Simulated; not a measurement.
# Phonon-limited resistivity of LaPb3 (Pm-3m), part 2 of 3

How good a conductor is LaPb3 (Pm-3m) when only phonons scatter, and how much computing does the answer need?

DFT PBEsol, scalar-relativistic, plane waves, PAW.

So far. Step 2 (Relaxation): The largest force is now zero by symmetry and the largest stress component 0.0027 GPa, small enough for phonons. The relaxed cell has a = 4.881 Å (conventional setting).

### 3. Lattice stability: q 2×2×2, k 4×4×4

Before any scattering is computed, the phonons show whether the structure is a minimum.

input.yaml

```yaml
crystal:
  lattice:
    - [4.8810664078, 0.0, 0.0]
    - [0.0, 4.8810664078, 0.0]
    - [0.0, 0.0, 4.8810664078]
  atoms:
    - { symbol: La, position: [0.0, 0.0, 0.0] }
    - { symbol: Pb, position: [0.0, 0.5, 0.5] }
    - { symbol: Pb, position: [0.5, 0.0, 0.5] }
    - { symbol: Pb, position: [0.5, 0.5, 0.0] }
kpoints:
  mp_grid: { grid: [4, 4, 4] }
hamiltonian:
  xc: pbesol
scf:
  occupations: { method: methfessel_paxton, width: 0.2 }
output:
  eigenvalues: true
phonons:
  method: dfpt
  qmesh: [2, 2, 2]
  temperatures: { t_max: 1000, t_step: 50 }
  qpath:
    path:
      - [[0.0, 0.0, 0.0], [0.0, 0.5, 0.0], [0.5, 0.5, 0.0], [0.0, 0.0, 0.0], [0.5, 0.5, 0.5], [0.0, 0.5, 0.0]]
      - [[0.5, 0.5, 0.5], [0.5, 0.5, 0.0]]
    npoints: 10
```

The run is started by

```
$ dft run input.yaml --threads 8 --pin off --max-ram 16384MiB --backend cpu --events-out ev --progress --plain --runs-dir out
```

Numbers of over 12 decimals in the logs are rounded to 6 here.

Output:

```text
[...]
Crystal: 4 atoms, lattice volume = 116.290 Å³
Basis set: ecut = 420 eV, 2301 PW (Γ), exchange–correlation on 72×72×72 points (8 copies of the dense FFT grid, shifted against one another)
Bands: 32, of which v1, the nominal top of the filled ones, is band 27 counted from 1 (26 counted from 0)
Symmetry: 48 space group operations
k-points: 10 of 64
[...]
SCF iter   1: F=—  HF=-41427.914561 eV  |F-HF|=—  |Δ(HF+E_count)|=         —  Δρ=3.87e-3  dr2=4.46e-2  ethr=1.77e-3  ⟨swp⟩=5.3  Hψ=1198  notcnv=0
[...]
SCF iter   9: F=-41427.906704 eV  HF=-41427.906704 eV  |F-HF|=1.46e-11  |Δ(HF+E_count)|=    0.00e0  S|Δr|=    0.00e0  Δρ=3.55e-8  dr2=1.47e-12  ethr=1.00e-12  ⟨swp⟩=8.8  Hψ=1629  notcnv=0
SCF 1 converged in 9 iterations: F = -41427.906704 eV  dr2 = 1.47e-12
[...]
phonons: the bands overlap, so this run is a metal and interpolates without the dipole-dipole term. If the crystal is really an insulator or semiconductor, its LO-TO splitting is missing
NSCF: frozen V_eff on 10 k-points
[...]
DFPT response loops at q = (0, 0, 0) (fractional): preconditioner auto → Kerker (q_TF=auto, 2.393 Å⁻¹) (partly filled bands, converged f_vac=0.000); β = 1.00, the filter's whole step (`scf.mixing.beta` (0.50) is not read by the response loops under this deck's `scf.mixing.preconditioner`; to damp them name `kerker` or `kerker_dos`, under which they read `scf.mixing.beta`, and type it under 1.00, their step now; both keys bind the ground state too); Broyden in place of MSR1
[...]
SCF converged after 9 iterations
Stability not checked: this state was not tested for a lower state beside it, because cold or Methfessel-Paxton smearing, or corrected tetrahedra, fill the levels in a way that the test cannot read (fill_not_monotonic; see scf.lower_state_search)
Free energy (F): -41427.906704 eV
[...]
Internal energy: -41427.897072 eV  (E = F + TS)
E sigma→0 (E₀):  -41427.904296 eV
Entropy (-TS):   -0.009632 eV (-2.408 meV/atom)
Fermi energy:    12.305394 eV
[...]
--- Band table (eV; the first three rows and the last of 10) ---
  k-point 0: bands = [... 23 lower, 9.8106, 9.8106, 13.0128, 13.0128, 13.0128, 13.7839, 13.7839, 13.9338, ... 1 higher]
  k-point 1: bands = [... 23 lower, 9.8279, 10.6151, 11.3442, 12.4040, 12.4040, 13.8970, 13.9393, 13.9712, ... 1 higher]
  k-point 2: bands = [... 23 lower, 9.7787, 10.4399, 12.0283, 12.3252, 12.3252, 13.0580, 13.9421, 13.9848, ... 1 higher]
  k-point 9: bands = [... 23 lower, 9.6212, 9.6212, 9.6212, 13.8372, 13.8372, 13.8372, 13.9495, 13.9495, ... 1 higher]
--- Phonons (Γ-DFPT): 3 representative perturbations + reference (Σ response iterations 9) ---
  ASR residual: 8.497e-5 → 0.000e0 eV/Å²; symmetrization residual: 2.655e-5 eV/Å²
  ASR residual per site (eV/Å²): 6.19e-5 8.50e-5 8.50e-5 8.50e-5
  Γ frequencies (cm⁻¹): 0.00 0.00 0.00 54.35 54.35 54.35 64.53 64.53 64.53 105.68 105.68 105.68
--- Phonons (arbitrary-q DFPT): 4 irreducible q on the 2×2×2 mesh ---
  q = [0.0000, 0.0000, 0.0000] (star 1, of the zone-centre solve; hermiticity 1.44e-5, symmetrization 6.01e-12): -0.00 -0.00 0.00 54.35 54.35 54.35 64.53 64.53 64.53 105.68 105.68 105.68
  q = [0.0000, 0.0000, -0.5000] (star 3, 7 solved perturbations in 171 linear systems a pass and spin channel, the states on 27 of 64 k-point pairs; hermiticity 1.10e-5, symmetrization 7.50e-12): 37.10 37.10 47.22 47.22 51.48 62.71 62.71 63.94 69.94 82.02 97.25 97.25
[...]
sum rule: each row above includes the acoustic sum rule's correction from the zone centre's row sums; it moved no ω² by more than (0.35 cm⁻¹)²
  mesh force constants: q→R imaginary residual 1.83e-17; ASR residual 8.497e-5 → 0.000e0 eV/Å²; symmetrization residual 4.885e-15 eV/Å²
  interpolated dispersion: 62 rows × 12 modes
  density of states and harmonic sums: on the 14×14×14 q-mesh, interpolated from the force constants of a 2×2×2 supercell (no non-analytic term)
  largest difference from the sums on the solved wave vectors: F 8.97e-2 eV, S 1.22e-4 and C_V 3.22e-5 eV/K
  zero-point energy: 0.046584 eV/cell   skipped modes (ω ≤ 0): 3   left out of the sums: 9.11e-5 of the cell's modes: C_V's classical limit lies that fraction below 3 k_B per atom; for a crystal, a wire or a layer, F and S can be off by more, and a phonons.interpolated_qmesh denser along its periods is the remedy for the sampling
```

The job ended after 41 s (8 threads of Arm Neoverse V1, shared host; peak memory 0.9 GiB).

Numbers from this step:

* zero point energy: 0.04658 eV/cell
* share of imaginary modes in the plain interpolation between solved wavevectors: 0
* highest frequency, solved or plainly interpolated: 116.7 cm⁻¹
* Debye temperature (second moment): 124 K

Solved on the 2×2×2 mesh alone; all other wavevectors are interpolated. The phonon branches at the labelled points (cm⁻¹):

```
    point  branch 1  branch 2  branch 3  branch 4  branch 9  branch 10  branch 11  branch 12
        Γ         0         0         0        54        64        106        106        106
        X        37        37        47        47        70         82         97         97
        M        37        40        40        50        75         75         92         92
        Γ         0         0         0        54        64        106        106        106
        R        12        12        12        32        55        117        117        117
        X        37        37        47        47        70         82         97         97
jump to R        12        12        12        32        55        117        117        117
        M        37        40        40        50        75         75         92         92
```

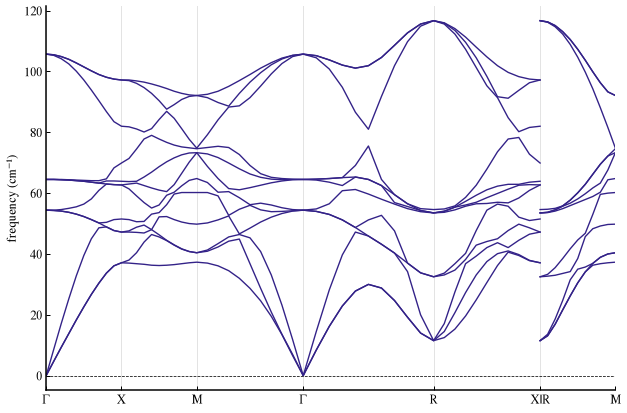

Phonon branches along the path.

Lowest modes at the softest wavevector of the mesh. The modes at q = (0.500, 0.500, 0.500) (shares of kinetic energy by element, %):

```
mode  frequency (cm⁻¹)  La %  Pb %
   1              11.5    44    56
   2              11.5    44    56
   3              11.5    44    56
   4              32.5     0   100
   5              32.5     0   100
   6              53.5     0   100
```

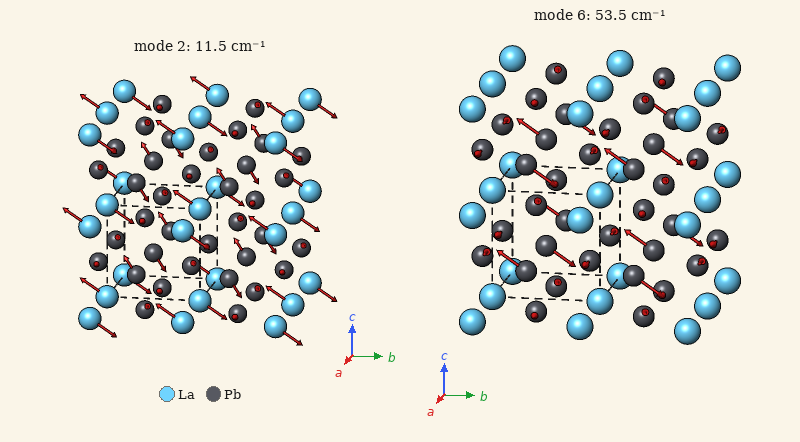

Displacement patterns of modes 2 and 6 at q = (0.500, 0.500, 0.500); arrows are exaggerated. 2×2×2 cells are drawn. Some periodic images of atoms are drawn too.

Among the solved wavevectors the lowest mode, translations apart, is 11.5 cm⁻¹, so these are real on this k mesh.

### 4. Coupling and resistivity: q 2×2×2, k 4×4×4, scattering 8×8×8

A first run on coarse meshes.

input.yaml: that of step 3 with these lines changed.

```diff
@@ -27 +27,6 @@
     npoints: 10
+  electrical_resistivity:
+    mesh: [8, 8, 8]
+    temperatures: [20.0, 50.0, 80.0, 100.0, 150.0, 200.0, 273.0, 300.0, 400.0, 500.0, 600.0, 800.0]
+  superconductivity: { mesh: [8, 8, 8], eliashberg_equations: false }
+  electron_occupations: "off"
```

Output:

```text
[...]
Crystal: 4 atoms, lattice volume = 116.290 Å³
Basis set: ecut = 420 eV, 2301 PW (Γ), exchange–correlation on 72×72×72 points (8 copies of the dense FFT grid, shifted against one another)
Bands: 32, of which v1, the nominal top of the filled ones, is band 27 counted from 1 (26 counted from 0)
Symmetry: 48 space group operations
k-points: 10 of 64
[...]
SCF iter   1: F=—  HF=-41427.914561 eV  |F-HF|=—  |Δ(HF+E_count)|=         —  Δρ=3.87e-3  dr2=4.46e-2  ethr=1.77e-3  ⟨swp⟩=5.3  Hψ=1198  notcnv=0
[...]
SCF iter   9: F=-41427.906704 eV  HF=-41427.906704 eV  |F-HF|=1.46e-11  |Δ(HF+E_count)|=    0.00e0  S|Δr|=    0.00e0  Δρ=3.55e-8  dr2=1.47e-12  ethr=1.00e-12  ⟨swp⟩=8.8  Hψ=1629  notcnv=0
SCF 1 converged in 9 iterations: F = -41427.906704 eV  dr2 = 1.47e-12
[...]
SCF iter   1: F=—  HF=-41427.914561 eV  |F-HF|=—  |Δ(HF+E_count)|=         —  Δρ=3.87e-3  dr2=4.46e-2  ethr=1.77e-3  ⟨swp⟩=5.3  Hψ=1198  notcnv=0
[...]
SCF iter   9: F=-41427.906704 eV  HF=-41427.906704 eV  |F-HF|=1.46e-11  |Δ(HF+E_count)|=    0.00e0  S|Δr|=    0.00e0  Δρ=3.51e-8  dr2=1.46e-12  ethr=1.00e-12  ⟨swp⟩=2.8  Hψ=738  notcnv=0
SCF 2 converged in 9 iterations: F = -41427.906704 eV  dr2 = 1.46e-12
[...]
SCF converged after 9 iterations
[...]
Free energy (F): -41427.906704 eV
[...]
Internal energy: -41427.897072 eV  (E = F + TS)
E sigma→0 (E₀):  -41427.904296 eV
Entropy (-TS):   -0.009632 eV (-2.408 meV/atom)
Fermi energy:    12.305394 eV
[...]
--- Band table (eV; the first three rows and the last of 10) ---
  k-point 0: bands = [... 23 lower, 9.8106, 9.8106, 13.0128, 13.0128, 13.0128, 13.7839, 13.7839, 13.9338, ... 1 higher]
  k-point 1: bands = [... 23 lower, 9.8279, 10.6151, 11.3442, 12.4040, 12.4040, 13.8970, 13.9393, 13.9712, ... 1 higher]
  k-point 2: bands = [... 23 lower, 9.7787, 10.4399, 12.0283, 12.3252, 12.3252, 13.0580, 13.9421, 13.9848, ... 1 higher]
  k-point 9: bands = [... 23 lower, 9.6212, 9.6212, 9.6212, 13.8372, 13.8372, 13.8372, 13.9495, 13.9495, ... 1 higher]
[...]
ASR residual: 9.012e-6 → 0.000e0 eV/Å²; symmetrization residual: 1.201e-7 eV/Å²
  ASR residual per site (eV/Å²): 8.18e-7 9.01e-6 9.01e-6 9.01e-6
[...]
--- Phonons (arbitrary-q DFPT): 4 irreducible q on the 2×2×2 mesh ---
[...]
interpolated dispersion: 62 rows × 12 modes
[...]
--- Electrical resistivity: potentials and phonons of a 2×2×2 supercell ---
  scattering by harmonic phonons alone, with no dipole-dipole term; scattering by other electrons, impurities, surfaces and spin disorder is left out, and so is spin–orbit coupling
  the resistivity is that of a variational response, whose dependence on the energy is improved iteratively
  at the Fermi level of each mesh (of a tensor a third of its trace):
           mesh   spin    states/(eV spin)  plasma energy (eV)         λ      λ_tr    ħω_log (meV)
          8×8×8                     1.0980              6.4071    0.7682    0.8260           5.898
          4×4×4                     1.2787              6.2857    0.8511    1.0903           5.675
  resistivity on the deck's mesh, µΩ·cm:
     T (K)       trace/3  mesh converged            xx            yy            zz    lowest order   relaxation time
     20.00     6.0435e-1              no     6.0435e-1     6.0435e-1     6.0435e-1       7.2804e-1         5.2892e-1
     50.00      3.2894e0              no      3.2894e0      3.2894e0      3.2894e0        3.3895e0          3.0017e0
     80.00      5.9737e0              no      5.9737e0      5.9737e0      5.9737e0        6.0724e0          5.5183e0
    100.00      7.7355e0              no      7.7355e0      7.7355e0      7.7355e0        7.8691e0          7.1708e0
    150.00      1.2215e1              no      1.2215e1      1.2215e1      1.2215e1        1.2537e1          1.1374e1
    200.00      1.6825e1              no      1.6825e1      1.6825e1      1.6825e1        1.7388e1          1.5711e1
    273.00      2.3684e1              no      2.3684e1      2.3684e1      2.3684e1        2.4531e1          2.2176e1
    300.00      2.6251e1              no      2.6251e1      2.6251e1      2.6251e1        2.7162e1          2.4600e1
    400.00      3.5645e1              no      3.5645e1      3.5645e1      3.5645e1        3.6851e1          3.3484e1
    500.00      4.5137e1              no      4.5137e1      4.5137e1      4.5137e1        4.6546e1          4.2483e1
    600.00      5.4712e1              no      5.4712e1      5.4713e1      5.4713e1        5.6337e1          5.1584e1
    800.00      7.4135e1              no      7.4135e1      7.4135e1      7.4135e1        7.6340e1          7.0109e1
  mean free path at 20 K (of a tensor a third of its trace): 231 nm by what each carries, 192 by the Fermi surface alone
  Hall coefficient in a weak field at 20 K (a third of the trace): 3.320e-11 m³/C (how far it moves between the two finest meshes is not known); by each state's relaxation time: 4.582e-11 m³/C; by a constant relaxation time: 1.756e-11 m³/C
[...]
the resistivity times a path that all electrons share, by the Fermi surface of the deck's mesh alone (a third of the trace): 1.158e-15 Ω·m²
  not converged in the mesh (λ; λ_tr; the resistivity at 20 K by 68.84 %; the resistivity at 50 K by 39.47 %; the resistivity at 80 K by 36.59 %; the resistivity at 100 K by 36.56 %; the resistivity at 150 K by 35.76 %; the resistivity at 200 K by 34.37 %; the resistivity at 273 K by 30.17 %; the resistivity at 300 K by 30.48 %; the resistivity at 400 K by 27.32 %; the resistivity at 500 K by 24.30 %; the resistivity [...]
  vibrations of 8 cells: unjudged by the run; compare a larger repeat
  the changes of the potential over all sites missed a rigid shift's by 0.00 % (the site terms' by 0.05 %)
  between the force constants' wavevectors the phonons are obtained by Fourier interpolation alone: phonons.electron_occupations is off
--- Superconductivity: potentials and phonons of a 2×2×2 supercell ---
  pairing by harmonic phonons, in the closed forms alone; spin fluctuations are left out, and so is spin–orbit coupling
           mesh         λ    ħω_log (meV)  μ* declared at (meV)
          8×8×8    0.7682           5.898                7.152
          4×4×4    0.8511           5.675                7.144
  λ by the species' shares of the modes' patterns: La 0.1969, Pb 0.5714
  transition temperature on the deck's mesh (K), isotropic and anisotropic, restricted to the Fermi surface (FSR) and over the full bandwidth (FBW), and the last with the density of states resolved in a narrower window:
        μ*   McMillan   Allen–Dynes      iso. FSR      iso. FBW    aniso. FSR    aniso. FBW  narrow window
      0.08      3.370         3.535             -             -             -             -              -
      0.10      2.946         3.076             -             -             -             -              -
      0.12      2.541         2.643             -             -             -             -              -
      0.13      2.346         2.437             -             -             -             -              -
      0.14      2.157         2.237             -             -             -             -              -
      0.16      1.799         1.860             -             -             -             -              -
      0.20      1.168         1.203             -             -             -             -              -
  not judged without the Eliashberg equations: between neighbouring meshes, the two finest first, λ moves by 10.79 %
  vibrations of 8 cells: unjudged by the run; compare a larger repeat
[...]
```

It took 68 s on 8 threads; peak memory 1.6 GiB.

Numbers from this step:

```
resistivity at 300 K                 : 26.25 μΩ cm
coupling constant λ                  : 0.7682
density of states at the Fermi level : 1.098 states/eV a spin and cell
log mean phonon energy ħω_log        : 5.898 meV
transport coupling constant λ_tr     : 0.826, 0.826, 0.826 (xx, yy, zz)
Drude plasma energy                  : 6.407, 6.407, 6.407 eV (xx, yy, zz)
resistivity times mean free path     : 11.58, 11.58, 11.58 × 10⁻¹⁶ Ω m² (xx, yy, zz)
second-moment phonon energy ħω₂      : 7.152 meV
```

The Eliashberg function α²F has structure finer than the step of the table below, so its rows give means over 1 meV, whole bins alone (the curve runs from 0.057 to 14.4 meV). Peaks (meV: height): α²F 4.5: 0.317, 5.7: 0.391, 6.6: 0.385, 7.2: 0.572, 7.7: 0.524, 8.0: 0.466, 12.4: 0.439; α²F tr 4.5: 0.346, 5.7: 0.392, 6.6: 0.487, 7.2: 0.636, 8.0: 0.379, 10.7: 0.186, 12.4: 0.378.

The Eliashberg function α²F by phonon energy; means over each step:

```
phonon energy (meV)     α²F  α²F tr
                  1  4.0e-4  4.6e-4
                  2  0.0289  0.0530
                  3  0.0956   0.132
                  4   0.236   0.275
                  5   0.239   0.253
                  6   0.327   0.347
                  7   0.401   0.467
                  8   0.356   0.289
                  9   0.152   0.133
                 10  0.0453  0.0375
                 11   0.171   0.142
                 12   0.329   0.281
                 13   0.128   0.105
```

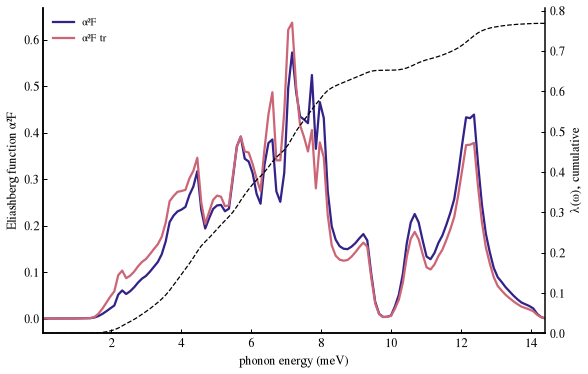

Eliashberg function α²F, plotted against phonon energy. The dashed line is the running λ.

Resistivity, by row:

```
T (K)  ρ_xx (μΩ cm)    ρ_yy    ρ_zz  ρ by Ziman's lowest order, mean  ρ by relaxation times, mean  within 2 % of the coarser mesh
   20        0.6043  0.6043  0.6043                            0.728                       0.5289                              no
   50         3.289   3.289   3.289                            3.389                        3.002                              no
   80         5.974   5.974   5.974                            6.072                        5.518                              no
  100         7.736   7.736   7.736                            7.869                        7.171                              no
  150         12.21   12.21   12.21                            12.54                        11.37                              no
  200         16.83   16.83   16.83                            17.39                        15.71                              no
  273         23.68   23.68   23.68                            24.53                        22.18                              no
  300         26.25   26.25   26.25                            27.16                         24.6                              no
  400         35.65   35.65   35.65                            36.85                        33.48                              no
  500         45.14   45.14   45.14                            46.55                        42.48                              no
  600         54.71   54.71   54.71                            56.34                        51.58                              no
  800         74.14   74.14   74.14                            76.34                        70.11                              no
```

Some states were left unconverged by the eigensolver. By its own test the run is not converged in the mesh. λ = 0.768 and 26.2 μΩ cm at 300 K. The run's own test puts 30 % between its two finest meshes on the component of the resistivity at 300 K that moves most, so it is not converged. By the run's own test λ moves by 11 % between its two finest scattering meshes.

### 5. Electron–phonon run: q 2×2×2, k 4×4×4, scattering 8×8×8

The next rung changes the phonon self-energy between the q points, now taken in.

input.yaml: that of step 4 with these lines changed.

```diff
@@ -30,3 +30,2 @@
     temperatures: [20.0, 50.0, 80.0, 100.0, 150.0, 200.0, 273.0, 300.0, 400.0, 500.0, 600.0, 800.0]
-  superconductivity: { mesh: [8, 8, 8], eliashberg_equations: false }
-  electron_occupations: "off"
+  superconductivity: { mesh: [8, 8, 8] }
```

Output:

```text
[...]
Crystal: 4 atoms, lattice volume = 116.290 Å³
Basis set: ecut = 420 eV, 2301 PW (Γ), exchange–correlation on 72×72×72 points (8 copies of the dense FFT grid, shifted against one another)
Bands: 32, of which v1, the nominal top of the filled ones, is band 27 counted from 1 (26 counted from 0)
Symmetry: 48 space group operations
k-points: 10 of 64
[...]
gaps at the Fermi level over the full bandwidth under μ* = 0.1, 0.347 K: 0.099 to 0.280 meV
[...]
not converged in the mesh (λ, the transition temperature): between neighbouring meshes, the two finest first, λ moves by 6.14 % and the anisotropic transition temperature over the full bandwidth at μ* = 0.13 by 41.86 %; converged means that the two finest part by at most 2.00 % and 5.00 %
  vibrations of 8 cells: unjudged by the run; compare a larger repeat
[...]
[key lines of the parts left out:]
SCF converged after 9 iterations
Free energy (F): -41427.906704 eV
Fermi energy:    12.305394 eV
```

Elapsed: 3.3 min, on 8 threads; peak memory 5 GiB.

Numbers from this step:

* resistivity at 300 K: 17.33 μΩ cm
* coupling constant λ: 0.5442
* log mean phonon energy ħω_log: 7.536 meV
* transport coupling constant λ_tr: 0.5399, 0.5399, 0.5399 (xx, yy, zz)
* second-moment phonon energy ħω₂: 8.497 meV

The run reports squared frequencies that differ by up to 94 % between the solve mesh and the fine mesh. Some states were left unconverged by the eigensolver. By its own test the run is not converged in the mesh. λ = 0.544 and 17.3 μΩ cm at 300 K, against 0.768 and 26.2 in the run with q 2×2×2, k 4×4×4, scattering 8×8×8 (-29.2 % and -34.0 %). N(E_F) moves by +0.0 % and the coupling-weighted phonon energy by +18.8 %; λ goes as N/ω², which would give -29.2 % if the matrix elements stayed.

[end of part 2 of 3]

[Logs are printed without paths, hosts, clocks, repeated set-up lines and the standing remarks that a program may print on its own settings, such as how far it seeks lower states.]

[Hosts, paths, dates, database ids (printed as entryN), source tags and the programs' standing remarks are cut or masked in the printed files.]
